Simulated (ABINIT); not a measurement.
**GaP: effective mass calculation (part 1 of 3)**

- system: GaP (R-3m, 4 atoms in the cell)
- method: Kohn-Sham DFT of a periodic cell, PBE, JTH PAW PBE v2.0, no spin polarisation (ABINIT 10.8.3)

The structure derives from a Materials Project entry.

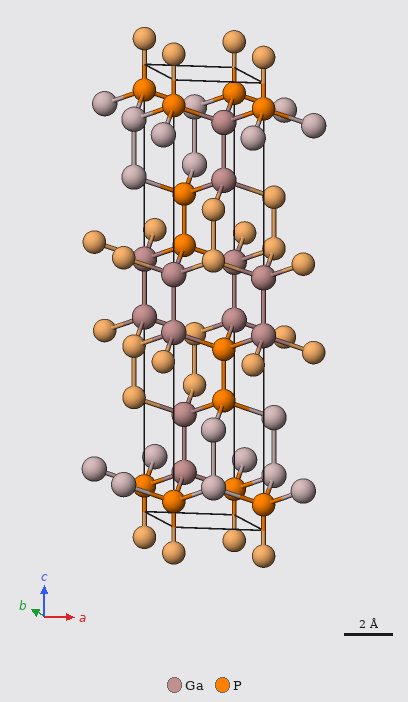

Fig. 1: The structure (ball-and-stick view of the cell 3 times as large as that of the calculation, set on its symmetry axes, seen slightly off an axis; neighbours outside the cell are drawn fainter).

**Input file**
```
ndtset 3

pp_dirpath "./"
pseudos "Ga.GGA_PBE-JTH.xml, P.GGA_PBE-JTH.xml"

acell 3*1.0 Angstrom
rprim
     1.9430151755     1.1218003346     6.4308101003
    -1.9430151755     1.1218003346     6.4308101003
     0.0000000000    -2.2436006692     6.4308101003
ntypat 2
znucl 31 15
natom 4
typat 1 1 2 2
xred
   0.5646280000   0.5646280000   0.5646280000
   0.4353720000   0.4353720000   0.4353720000
   0.9426110000   0.9426110000   0.9426110000
   0.0573890000   0.0573890000   0.0573890000

ecut 15.0
pawecutdg 30.0
pawxcdev 0

ixc 11

occopt 1

nstep 80
diemac 6.0

iomode 3
prteig 0
prtebands 0

kptopt1 1
ngkpt1 6 6 6
nshiftk1 1
shiftk1 0.0 0.0 0.0
nband1 18
tolvrs1 1.0e-11
prtden1 1
prtwf1 0

kptopt2 0
nkpt2 2
kpt2
  0.0 0.0 0.0
  1/2 1/2 0.0
istwfk2 2*1
nband2 24
getden2 1
kptopt3 0
nkpt3 2
kpt3
  0.0 0.0 0.0
  1/2 1/2 0.0
istwfk3 2*1
nband3 24
getden3 1

iscf2 -2
nbdbuf2 2
tolwfr2 1.0e-20
nstep2 200

iscf3 -3
getwfk3 2
rfelfd3 2
rfdir3 1 1 1
nqpt3 1
qpt3 0.0 0.0 0.0
tolwfr3 1.0e-20
nbdbuf3 2
nstep3 200
efmas3 1
efmas_bands3 17 18 19 19
efmas_calc_dirs3 1
efmas_n_dirs3 5
efmas_dirs3
  1 0 0
  0 1 0
  0 0 1
  1 1 0
  1 1 1
efmas_ntheta3 60
prtwf3 0
prtden3 0
prtpot3 0
```

Run on 1 thread of Arm Neoverse V1, 24 GiB of memory available, shared host.

Command:
```bash
abinit run.abi > log 2>&1
```

**Log**
```
.Version 10.8.3 of ABINIT
 DATASET    1 : space group R-3 m (#166); Bravais hR (rhombohedral)
================================================================================
 Values of the parameters that define the memory need for DATASET  1.
     intxc =       0    ionmov =       0      iscf =      17    lmnmax =      18
     lnmax =       6     mgfft =      48  mpssoang =       3    mqgrid =    3001
     natom =       4  nloc_mem =       2    nspden =       1   nspinor =       1
    nsppol =       1      nsym =      12    n1xccc =       1    ntypat =       2
    occopt =       1   xclevel =       2
       mpw =        1593          nfft =      110592          nkpt =          32
 PAW method is used; the additional fine FFT grid is defined by:
   mgfftf=        64    nfftf =    262144
================================================================================
================================================================================

 DATASET    2 : space group R-3 m (#166); Bravais hR (rhombohedral)
================================================================================
 Values of the parameters that define the memory need for DATASET  2.
     intxc =       0    ionmov =       0      iscf =      -2    lmnmax =      18
     lnmax =       6     mgfft =      48  mpssoang =       3    mqgrid =    3001
     natom =       4  nloc_mem =       2    nspden =       1   nspinor =       1
    nsppol =       1      nsym =      12    n1xccc =       1    ntypat =       2
    occopt =       1   xclevel =       2
       mpw =        1570          nfft =      110592          nkpt =           2
 PAW method is used; the additional fine FFT grid is defined by:
   mgfftf=        64    nfftf =    262144
================================================================================
================================================================================

 DATASET    3 : space group R-3 m (#166); Bravais hR (rhombohedral)
================================================================================
 Values of the parameters that define the memory need for DATASET  3 (RF).
     intxc =       0      iscf =      -3    lmnmax =      18     lnmax =       6
     mgfft =      48  mpssoang =       3    mqgrid =    3001     natom =       4
  nloc_mem =       2    nspden =       1   nspinor =       1    nsppol =       1
      nsym =      12    n1xccc =       1    ntypat =       2    occopt =       1
   xclevel =       2
      nfft =      110592          nkpt =           2
================================================================================
================================================================================

--------------------------------------------------------------------------------
------------- Echo of variables that govern the present computation ------------
--------------------------------------------------------------------------------
 -outvars: echo values of preprocessed input variables --------
            acell      1.8897261259E+00  1.8897261259E+00  1.8897261259E+00 Bohr
              amu      6.97230000E+01  3.09737620E+01
           diemac      6.00000000E+00
             ecut      1.50000000E+01 Hartree
           getden1          0
           getden2          1
           getden3          1
           getwfk1          0
           getwfk2          0
           getwfk3          2
             iscf1         17
             iscf2         -2
             iscf3         -3
              ixc          11
           jdtset        1    2    3
           kptopt1          1
           kptopt2          0
           kptopt3          0
         kptrlatt        6    0    0      0    6    0      0    0    6
          kptrlen1     4.40611985E+01
          kptrlen2     3.00000000E+01
          kptrlen3     3.00000000E+01
            natom           4
            nband1         18
            nband2         24
            nband3         24
           nbdbuf1          0
           nbdbuf2          2
           nbdbuf3          2
           ndtset           3
            ngfft          48      48      48
          ngfftdg          64      64      64
             nkpt1         32
             nkpt2          2
             nkpt3          2
             nqpt1          0
             nqpt2          0
             nqpt3          1
            nstep1         80
            nstep2        200
            nstep3        200
             nsym          12
           ntypat           2
        optdriver1          0
        optdriver2          0
        optdriver3          1
        pawecutdg      3.00000000E+01 Hartree
         pawxcdev           0
           prtden1          1
           prtden2          1
           prtden3          0
        prtebands           0
           prteig           0
            prtwf1          0
            prtwf2          1
            prtwf3          0
           rfelfd1          0
           rfelfd2          0
           rfelfd3          2
            rprim      1.9430151755E+00  1.1218003346E+00  6.4308101003E+00
                      -1.9430151755E+00  1.1218003346E+00  6.4308101003E+00
                       0.0000000000E+00 -2.2436006692E+00  6.4308101003E+00
           shiftk1     0.00000000E+00  0.00000000E+00  0.00000000E+00
           shiftk2     5.00000000E-01  5.00000000E-01  5.00000000E-01
           shiftk3     5.00000000E-01  5.00000000E-01  5.00000000E-01
          spgroup         166
           tolvrs1     1.00000000E-11
           tolvrs2     0.00000000E+00
           tolvrs3     0.00000000E+00
           tolwfr1     0.00000000E+00
           tolwfr2     1.00000000E-20
           tolwfr3     1.00000000E-20
            typat      1  1  2  2
           useylm           1
           xangst     -1.0036973770E-16  4.9988520866E-17  1.0893046336E+01
                      -1.7131206953E-17 -1.7453337692E-16  8.3993839650E+00
                      -4.2968345358E-17 -3.5954724330E-16  1.8185257018E+01
                       1.4798351120E-17 -6.1629245276E-18  1.1071732825E+00
            xcart     -1.8967131558E-16  9.4464613876E-17  2.0584874252E+01
                      -3.2373289348E-17 -3.2982028220E-16  1.5872535320E+01
                      -8.1198404810E-17 -6.7944581916E-16  3.4365155294E+01
                       2.7964830732E-17 -1.1646239492E-17  2.0922542779E+00
             xred      5.6462800000E-01  5.6462800000E-01  5.6462800000E-01
                       4.3537200000E-01  4.3537200000E-01  4.3537200000E-01
                       9.4261100000E-01  9.4261100000E-01  9.4261100000E-01
                       5.7389000000E-02  5.7389000000E-02  5.7389000000E-02
            znucl       31.00000   15.00000

================================================================================

 chkinp: Checking input parameters for consistency, jdtset=   1.

 chkinp: Checking input parameters for consistency, jdtset=   2.

 chkinp: Checking input parameters for consistency, jdtset=   3.

================================================================================
== DATASET  1 ==================================================================

--- !DatasetInfo
iteration_state: {dtset: 1, }
dimensions: {natom: 4, nkpt: 32, mband: 18, nsppol: 1, nspinor: 1, nspden: 1, mpw: 1593, }
cutoff_energies: {ecut:  15.0, pawecutdg:  30.0, }
electrons: {nelect:   3.60000000E+01, charge:   0.00000000E+00, occopt:   1.00000000E+00, tsmear:   1.00000000E-02, }
meta: {optdriver: 0, ionmov: 0, optcell: 0, iscf: 17, paral_kgb: 0, }
...

 Exchange-correlation functional for the present dataset will be:
  GGA: Perdew-Burke-Ernzerhof functional - ixc=11
  J.P.Perdew, K.Burke, M.Ernzerhof, PRL 77, 3865 (1996)

 Real(R)+Recip(G) space primitive vectors, cartesian coordinates (Bohr,Bohr^-1):
 R(1)=  3.6717665  2.1198954 12.1524699  G(1)=  0.1361742  0.0786202  0.0274293
 R(2)= -3.6717665  2.1198954 12.1524699  G(2)= -0.1361742  0.0786202  0.0274293
 R(3)=  0.0000000 -4.2397908 12.1524699  G(3)=  0.0000000 -0.1572405  0.0274293
 Unit cell volume ucvol=  5.6755153E+02 bohr^3
 Angles (23,13,12)=  3.31509423E+01  3.31509423E+01  3.31509423E+01 degrees

 Coarse grid specifications (used for wave-functions):

 getcut: wavevector=  0.0000  0.0000  0.0000  ngfft=  48  48  48
         ecut(hartree)=     15.000   => boxcut(ratio)=   2.13914

 Fine grid specifications (used for densities):

 getcut: wavevector=  0.0000  0.0000  0.0000  ngfft=  64  64  64
         ecut(hartree)=     30.000   => boxcut(ratio)=   2.01693

--- Pseudopotential description ------------------------------------------------
- pspini: atom type   1  psp file is ./Ga.GGA_PBE-JTH.xml
 Pseudopotential format is: paw10
 basis_size (lnmax)=  6 (lmn_size= 18), orbitals=   0   0   1   1   2   2
 Spheres core radius: rc_sph= 2.10359248
 Shapefunction is BESSEL type: shapef(r,l)=aa(1,l)*jl(q(1,l)*r)+aa(2,l)*jl(q(2,l)*r)
 Radius for shape functions =  1.80829011
 Compensation charge density is not taken into account in XC energy/potential

- pspini: atom type   2  psp file is ./P.GGA_PBE-JTH.xml
 Pseudopotential format is: paw10
 basis_size (lnmax)=  4 (lmn_size=  8), orbitals=   0   0   1   1
 Spheres core radius: rc_sph= 1.60765221
 Shapefunction is SIN type: shapef(r)=[sin(pi*r/rshp)/(pi*r/rshp)]**2
 Radius for shape functions =  1.60765221
 Compensation charge density is not taken into account in XC energy/potential

   1.73248220E+03                                ecore*ucvol(ha*bohr**3)
--------------------------------------------------------------------------------

================================================================================

--- !BeginCycle
iteration_state: {dtset: 1, }
solver: {iscf: 17, nstep: 80, nline: 4, wfoptalg: 10, }
tolerances: {tolvrs: 1.00E-11, }
...

     iter   Etot(hartree)      deltaE(h)  residm     nres2
 ETOT  1  -171.45825539959    -1.715E+02 4.277E-02 8.507E+00
 ETOT  2  -171.52942071426    -7.117E-02 1.227E-02 1.441E+00
 ETOT  3  -171.52887358927     5.471E-04 5.988E-04 1.307E-01
 ETOT  4  -171.52875212232     1.215E-04 2.716E-04 1.387E-02
 ETOT  5  -171.52878927077    -3.715E-05 6.740E-06 2.220E-03
 ETOT  6  -171.52881494668    -2.568E-05 4.864E-07 2.783E-04
 ETOT  7  -171.52881623076    -1.284E-06 2.812E-07 1.985E-05
 ETOT  8  -171.52881644048    -2.097E-07 1.492E-08 7.782E-07
 ETOT  9  -171.52881645054    -1.006E-08 3.797E-10 3.038E-08
 ETOT 10  -171.52881645084    -3.043E-10 8.096E-11 4.267E-09
 ETOT 11  -171.52881645086    -1.788E-11 2.901E-12 2.785E-10
 ETOT 12  -171.52881645086    -3.951E-12 8.877E-13 6.497E-11
 ETOT 13  -171.52881645087    -2.871E-12 2.457E-14 5.970E-12

 At SCF step   13       nres2   =  5.97E-12 < tolvrs=  1.00E-11 =>converged.

 Cartesian components of stress tensor (hartree/bohr^3)
  sigma(1 1)=  2.98449260E-06  sigma(3 2)=  0.00000000E+00
  sigma(2 2)=  2.98449274E-06  sigma(3 1)=  0.00000000E+00
  sigma(3 3)= -1.64707832E-06  sigma(2 1)=  0.00000000E+00

--- !ResultsGS
iteration_state: {dtset: 1, }
comment   : Summary of ground state results
lattice_vectors:
- [  3.6717665,   2.1198954,  12.1524699, ]
- [ -3.6717665,   2.1198954,  12.1524699, ]
- [  0.0000000,  -4.2397908,  12.1524699, ]
lattice_lengths: [  12.87083,   12.87083,   12.87083, ]
lattice_angles: [ 33.151,  33.151,  33.151, ] # degrees, (23, 13, 12)
lattice_volume:   5.6755153E+02
convergence: {deltae: -2.871E-12, res2:  5.970E-12, residm:  2.457E-14, diffor: null, }
etotal    :  -1.71528816E+02
entropy   :   0.00000000E+00
fermie    :   1.86924080E-01
cartesian_stress_tensor: # hartree/bohr^3
- [  2.98449260E-06,   0.00000000E+00,   0.00000000E+00, ]
- [  0.00000000E+00,   2.98449274E-06,   0.00000000E+00, ]
- [  0.00000000E+00,   0.00000000E+00,  -1.64707832E-06, ]
pressure_GPa:  -4.2385E-02
xred      :
- [  5.6463E-01,   5.6463E-01,   5.6463E-01, Ga]
- [  4.3537E-01,   4.3537E-01,   4.3537E-01, Ga]
- [  9.4261E-01,   9.4261E-01,   9.4261E-01,  P]
- [  5.7389E-02,   5.7389E-02,   5.7389E-02,  P]
cartesian_forces: # hartree/bohr
- [ -5.00849693E-19,  -4.77740180E-20,  -1.21854187E-03, ]
- [  2.64625051E-19,   3.20542740E-19,   1.21854187E-03, ]
- [  7.26358660E-20,  -4.81679936E-19,  -1.23837199E-03, ]
- [  1.63588776E-19,   2.08911214E-19,   1.23837199E-03, ]
force_length_stats: {min:   1.21854187E-03, max:   1.23837199E-03, mean:   1.22845693E-03, }
...

 Integrated electronic density in atomic spheres:
 ------------------------------------------------
 Atom  Sphere_radius  Integrated_density
    1        2.10359         11.07137106
    2        2.10359         11.07137106
    3        1.60765          1.56963508
    4        1.60765          1.56963508

================================================================================

 ----iterations are completed or convergence reached----

 Mean square residual over all n,k,spin=   68.449E-17; max=  24.571E-15
 reduced coordinates (array xred) for    4 atoms
       0.564628000000      0.564628000000      0.564628000000
       0.435372000000      0.435372000000      0.435372000000
       0.942611000000      0.942611000000      0.942611000000
       0.057389000000      0.057389000000      0.057389000000
 rms dE/dt=  1.4929E-02; max dE/dt=  1.5049E-02; dE/dt below (all hartree)
    1       0.014808293357      0.014808293357      0.014808293357
    2      -0.014808293357     -0.014808293357     -0.014808293357
    3       0.015049278331      0.015049278331      0.015049278331
    4      -0.015049278331     -0.015049278331     -0.015049278331

 cartesian coordinates (angstrom) at end:
    1     -0.00000000000000     0.00000000000000    10.89304633593657
    2     -0.00000000000000    -0.00000000000000     8.39938396496344
    3     -0.00000000000000    -0.00000000000000    18.18525701836165
    4      0.00000000000000    -0.00000000000000     1.10717328253835

 cartesian forces (hartree/bohr) at end:
    1     -0.00000000000000    -0.00000000000000    -0.00121854187095
    2      0.00000000000000     0.00000000000000     0.00121854187095
    3      0.00000000000000    -0.00000000000000    -0.00123837199418
    4      0.00000000000000     0.00000000000000     0.00123837199418
 frms,max,avg= 7.0927304E-04 1.2383720E-03   0.000E+00  0.000E+00  0.000E+00 h/b

 cartesian forces (eV/Angstrom) at end:
    1     -0.00000000000000    -0.00000000000000    -0.06265994235317
    2      0.00000000000000     0.00000000000000     0.06265994235317
    3      0.00000000000000    -0.00000000000000    -0.06367964828847
    4      0.00000000000000     0.00000000000000     0.06367964828847
 frms,max,avg= 3.6472286E-02 6.3679648E-02   0.000E+00  0.000E+00  0.000E+00 e/A
 length scales=  1.889726125908  1.889726125908  1.889726125908 bohr
              =  1.000000000000  1.000000000000  1.000000000000 angstroms
 Fermi (or HOMO) energy (hartree) =   0.18692   Average Vxc (hartree)=  -0.33764
 Eigenvalues (hartree) for nkpt=  32  k points:
 kpt#   1, nband= 18, wtk=  0.00463, kpt=  0.0000  0.0000  0.0000 (reduced coord)
  -0.35500   -0.35033   -0.35033   -0.34981   -0.34981   -0.34799   -0.34799   -0.34355
  -0.34355   -0.34310   -0.29555   -0.19612   -0.07590    0.12093    0.12093    0.17757
   0.18692    0.18692
 prteigrs : prtvol=0 or 1, do not print more k-points.

--- !EnergyTerms
iteration_state     : {dtset: 1, }
comment             : Components of total free energy in Hartree
kinetic             :  1.48518869729949E+01
hartree             :  5.74424099985817E+01
xc                  : -7.73310604871691E+00
Ewald energy        : -9.40773965028902E+01
psp_core            :  3.05255491807344E+00
local_psp           : -1.48531340027628E+02
PAW spherical_terms :  3.46617486762407E+00
total_energy        : -1.71528815821961E+02
total_energy_eV     : -4.66753685964712E+03
...

--- !EnergyTermsDC
iteration_state     : {dtset: 1, }
comment             : '"Double-counting" decomposition of free energy'
band_energy         : -7.14610282936612E+00
Ewald energy        : -9.40773965028902E+01
psp_core            :  3.05255491807344E+00
xc_dc               : -5.62836368470057E+01
PAW spherical_terms : -1.70742351896781E+01
total_energy_dc     : -1.71528816450867E+02
total_energy_dc_eV  : -4.66753687676052E+03
...

--- !EnergyTermsWithPAWCore
iteration_state     : {dtset: 1, }
comment             : 'Components of total free energy, including PAW core contributions'
Total energy        : -4.57232671666918E+03
Total energy DC     : -4.57232671729809E+03
Total energy (eV)   : -1.24419348330103E+05
Total energy DC (eV): -1.24419348347217E+05
...

 Cartesian components of stress tensor (hartree/bohr^3)
  sigma(1 1)=  2.98449260E-06  sigma(3 2)=  0.00000000E+00
  sigma(2 2)=  2.98449274E-06  sigma(3 1)=  0.00000000E+00
  sigma(3 3)= -1.64707832E-06  sigma(2 1)=  0.00000000E+00

-Cartesian components of stress tensor (GPa)         [Pressure= -4.2385E-02 GPa]
- sigma(1 1)=  8.78068039E-02  sigma(3 2)=  0.00000000E+00
- sigma(2 2)=  8.78068080E-02  sigma(3 1)=  0.00000000E+00
- sigma(3 3)= -4.84587172E-02  sigma(2 1)=  0.00000000E+00
```
